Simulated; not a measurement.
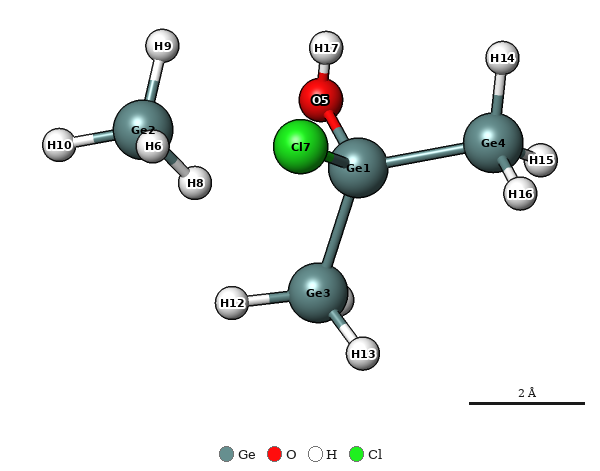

Figure 1. The input geometry (ball-and-stick view, seen at a tilt; atoms are numbered from 1 in the order of the input). Sticks mark near contacts. Bond lengths as drawn: Cl–Ge 2.18 Å, Ge–Ge 2.43 to 2.44 Å, Ge–H 1.53 to 1.54 Å, Ge–O 1.78 Å and H–O 0.96 Å.

Run report: Ge4H11ClO, single-point calculation

System: Ge4H11ClO.
Method: RKS PBE0-D4/def2-TZVPP.

The geometry is the product side of a reaction. The reaction was set up to form Ge1–Cl7 and Ge2–H6 and to break Ge1–Ge2 and H6–Cl7 (atoms counted from 1 in the order of the input); sticks are drawn by distance alone. The geometry comes from this level: PBE0-D4/def2-TZVP.

Input file
```yaml
crystal:
  periodic: [false, false, false]
  atoms:
    - {symbol: Ge, position_ang: [-0.928673, 0.326502, 0.342347]}
    - {symbol: Ge, position_ang: [3.174025, -0.922012, 0.260272]}
    - {symbol: Ge, position_ang: [-0.001640, 1.292267, -1.684812]}
    - {symbol: Ge, position_ang: [-3.330592, -0.032796, 0.534760]}
    - {symbol: O, position_ang: [-0.042863, -1.198913, 0.610673]}
    - {symbol: H, position_ang: [2.655985, 0.338148, 0.963535]}
    - {symbol: Cl, position_ang: [-0.423080, 1.642617, 2.006761]}
    - {symbol: H, position_ang: [2.515714, -1.063169, -1.118462]}
    - {symbol: H, position_ang: [2.884763, -2.163481, 1.111971]}
    - {symbol: H, position_ang: [4.695924, -0.794726, 0.067430]}
    - {symbol: H, position_ang: [0.037571, 0.223306, -2.784910]}
    - {symbol: H, position_ang: [1.403497, 1.831934, -1.401528]}
    - {symbol: H, position_ang: [-0.927691, 2.439303, -2.116780]}
    - {symbol: H, position_ang: [-3.612658, -0.761399, 1.857410]}
    - {symbol: H, position_ang: [-3.823845, -0.891245, -0.640267]}
    - {symbol: H, position_ang: [-4.049407, 1.322606, 0.521982]}
    - {symbol: H, position_ang: [-0.227028, -1.588844, 1.469818]}
basis:
  gaussian: {orbitals: def2-TZVPP}
hamiltonian: {xc: pbe0, dispersion: d4}
output: {orbitals: {seedname: orbitals}}
```

Machine: 4 CPU threads and a GPU, shared host.

Run as:
```bash
dft run in.yaml --threads 4 --pin off --events-out ev --progress --plain --max-ram 66560MiB --backend cuda --devices 0, --max-vram 37GiB
```

Log
```
Functional definition: PBE0
  name "PBE0"
  cite "Adamo & Barone, J. Chem. Phys. 110, 6158 (1999) doi:10.1063/1.478522"
  cite "Perdew, Burke & Ernzerhof, Phys. Rev. Lett. 77, 3865 (1996) doi:10.1103/PhysRevLett.77.3865"
  parent pbe
  parameter a = 0.25
  parameter kappa = 0.804
  parameter beta = 0.06672455060314922
  exchange = (1 - a)*pbe_x(kappa = kappa, mu = beta*pi^2/3) + a*exact_x
  correlation = pbe_c(beta = beta)
2729 factors; their error is unknown
mean field evaluation 1: about -240783.7468 eV, gradient 6.2e1 eV
mean field evaluation 2: about -240766.5709 eV, gradient 1.1e2 eV
mean field evaluation 4: about -240789.1057 eV, gradient 6.0e0 eV
mean field evaluation 8: about -240789.1486 eV, gradient 1.0e-1 eV
mean field evaluation 16: about -240790.2620 eV, gradient 2.5e-4 eV
mean field -240790.26195396 eV, -8848.8789133066 hartree, gradient 5.7e-5 eV, S^2 0.000000; 0 other end points of the search recorded, 0 dependent functions left out
reference -240790.26200175 eV, -8848.8789150628 hartree; 82, 82 occupied and 337, 337 virtual orbitals, 2729 factors
Total energy: -240790.69687909 eV, -8848.8948965103 hartree
```

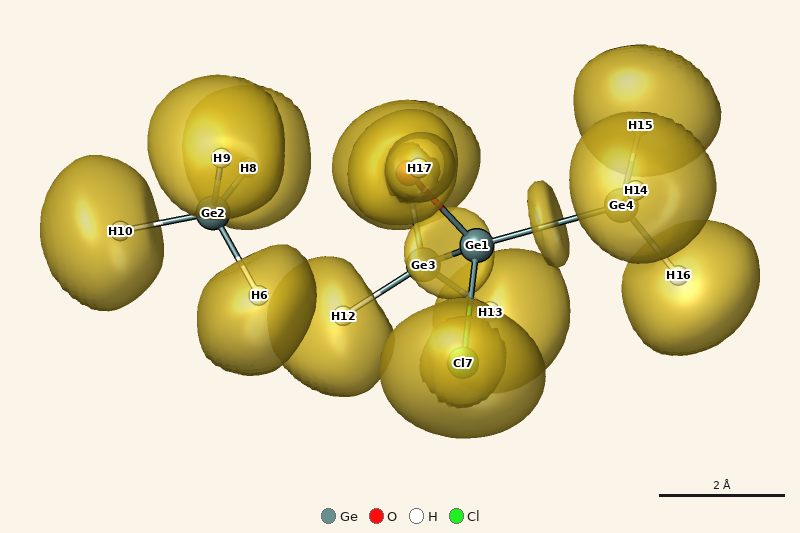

Figure 2. Isosurface of the electron localisation function at 0.75 (yellow), seen from the side. Core shells and regions of very low density are left out. Along the contacts the grid gives the following. Ge2···O5 (3.25 Å): the ELF is only about 0 between them; a non-bonded, intermolecular contact. Ge–O (1.78 Å): the ELF peaks at about 0.85 in the valence shell of O, 0.6 Å from its nucleus, and is about 0.35 at the midpoint.

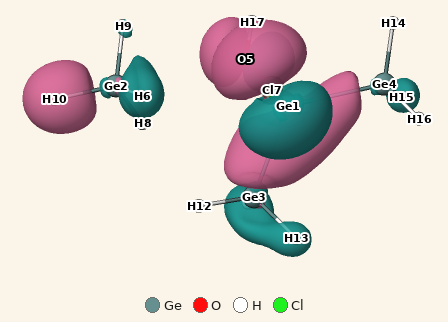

Figure 3. One frontier orbital at ±0.08 Å⁻³ᐟ² (teal and pink are the two phases), seen face on. The HOMO−1, at −8.80 eV. Its weight (Hirshfeld) is mainly on Cl7 (50 %), O5 (10 %) and Ge1 (10 %).

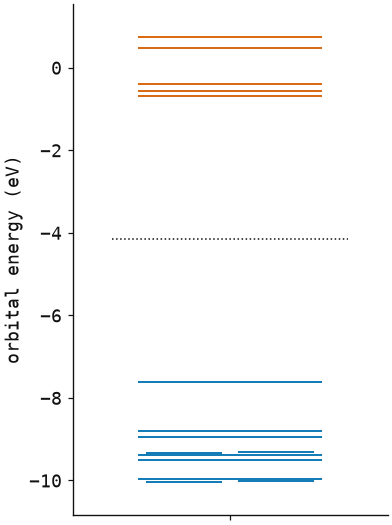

Figure 4. Orbital energies near the frontier; the dotted line parts filled from empty levels, and levels within 0.02 eV of each other stand side by side. Highest filled −7.61 eV, lowest empty −0.68 eV, 6.93 eV apart.

Key numbers

| quantity | value |
| --- | --- |
| outcome | converged |
| total energy | −240790.6969 eV |
| mean-field energy | −240790.2620 eV |
| dispersion energy | −0.4349 eV |
| SCF solution under orbital rotations | stable |
| HOMO | −7.61 eV |
| LUMO | −0.68 eV |
| wall time | 8.5 s (CPU time 5.9 s) |
| peak memory | 0.96 GiB |

Hardware used: one NVIDIA H100 GPU, with 4 threads of AMD EPYC 7R13. The machine and GPU were shared, and the program was a development build.
